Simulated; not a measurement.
# Zr2Fe: structure and electronic properties

This session takes Zr2Fe and sets out to relax cell and atoms, compute bands, density of states and charges and compare with the cell as listed.

Program: an electronic-structure code. Level of theory: DFT PBEsol, scalar-relativistic, plane waves, PAW. These are calculated values, not measurements.

### Step 1. The structure to begin with

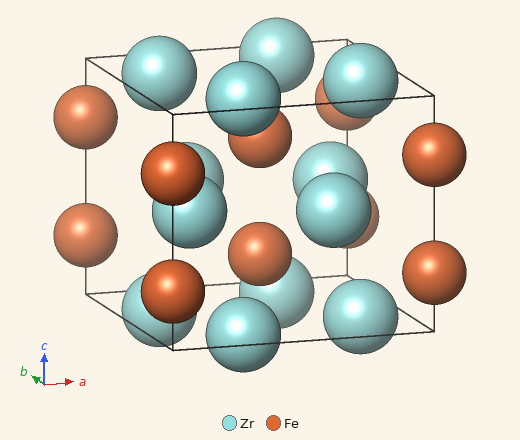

The starting structure, seen slightly off an axis (zirconium light teal, iron orange). Atoms on the faces are drawn again on the opposite ones. The cell drawn here is the conventional one.

Coordinates:

```cif
data_structure
_symmetry_space_group_name_H-M 'P 1'
_symmetry_Int_Tables_number 1
_cell_length_a 5.3116
_cell_length_b 5.3116
_cell_length_c 5.3116
_cell_angle_alpha 106.110
_cell_angle_beta 106.110
_cell_angle_gamma 116.425
_cell_volume 114.07
loop_
_atom_site_label
_atom_site_type_symbol
_atom_site_fract_x
_atom_site_fract_y
_atom_site_fract_z
_atom_site_occupancy
Zr1 Zr 0.67280 0.17280 0.84560 1
Zr2 Zr 0.17280 0.32720 0.50000 1
Zr3 Zr 0.32720 0.82720 0.15440 1
Zr4 Zr 0.82720 0.67280 0.50000 1
Fe1 Fe 0.25000 0.25000 0.00000 1
Fe2 Fe 0.75000 0.75000 0.00000 1
```

The structure comes from the Crystallography Open Database.

### Step 2. Quick check of gap, pressure and forces

The input, input.yaml:

```yaml
crystal:
  lattice:
    - [-3.1925, 3.1925, 2.798]
    - [3.1925, -3.1925, 2.798]
    - [3.1925, 3.1925, -2.798]
  atoms:
    - { symbol: Zr, position: [0.6728, 0.1728, 0.8456] }
    - { symbol: Zr, position: [0.1728, 0.3272, 0.5] }
    - { symbol: Zr, position: [0.3272, 0.8272, 0.1544] }
    - { symbol: Zr, position: [0.8272, 0.6728, 0.5] }
    - { symbol: Fe, position: [0.25, 0.25, 0.0], spin: 4.0 }
    - { symbol: Fe, position: [0.75, 0.75, 0.0], spin: 4.0 }
basis:
  ecutwfc: 420
kpoints:
  mp_grid: { grid: [4, 4, 4] }
hamiltonian:
  xc: pbesol
scf:
  occupations: { method: gaussian, width: 0.1 }
  lower_state_search: "off"
output:
  forces: true
  stress: true
  eigenvalues: true
  populations: true
magnetization:
  spin_polarized: true
```

Launch:

```bash
$ dft run input.yaml --threads 1 --pin off --max-ram 2560MiB --backend cpu --events-out ev --progress --plain --runs-dir out
```

The log of the run, cut to the lines that bear on the results:

```text
[...]
SCF converged after 24 iterations
Magnetization: 0.0000 μB (40.0000 up, 40.0000 down)
Absolute magnetization: 0.0000 μB (∫|ρ↑−ρ↓|, with the PAW one-centre terms)
Spin contamination: 0.0000 ħ² per cell (⟨S²⟩ above its minimum at these occupations)
Per-site moments (μB) at R_I (Å): [(1.2170291760879857e-6, 1.1326241479105024), (1.2170291760836484e-6, 1.1326241479105026), (1.2170291761243715e-6, 1.1326241479105024), (1.2170291763382494e-6, 1.1326241479105028), (-1.1496820174038448e-6, 1.1326241479105024), (-1.14968201742104e-6, [...]
Free energy (F): -25413.084428 eV
[...]
E sigma→0 (E₀):  -25413.070481 eV
Entropy (-TS):   -0.027895 eV (-4.649 meV/atom)
[...]
  atom   4  Zr     0.34766718    -0.34766718     0.00000000
  atom   5  Fe    -0.00000000     0.00000000     0.00000000
  atom   6  Fe     0.00000000     0.00000000     0.00000000
[...]
--- Stress (GPa, compression-positive) ---
       -9.048530       0.000000      -0.000000
        0.000000      -9.048530      -0.000000
        0.000000      -0.000000      -5.418713
  P = ⅓ Tr σ = -7.8386 GPa (-78.386 kbar)
--- Band table (eV; the first three rows and the last of 26) ---
[...]
--- Löwdin populations: 6 sites ---
  site symbol       q [e]    m [muB]
     0     Zr     11.9043     0.0000
     1     Zr     11.9043     0.0000
     2     Zr     11.9043     0.0000
     3     Zr     11.9043     0.0000
     4     Fe     15.8928    -0.0000
     5     Fe     15.8928    -0.0000
  spilling = 0.007465 (of n_electrons = 80.000000)
```

It took 22 s on 1 thread of Arm Neoverse V2, shared host; peak memory 0.46 GiB.

By site:

```tsv
atom	Löwdin electrons
Zr1	11.90
Zr2	11.90
Zr3	11.90
Zr4	11.90
Fe5	15.89
Fe6	15.89
```

The Löwdin counts miss 0.60 of the 80 electrons, which the atomic orbitals do not span, so they are no charges.

From the probe: pressure -7.8 GPa, largest force 0.49 eV/Å, gap on this mesh none (metal). By this gap the next run takes a mesh of 8×8×8.

(Part 1 of 3 ends here.)
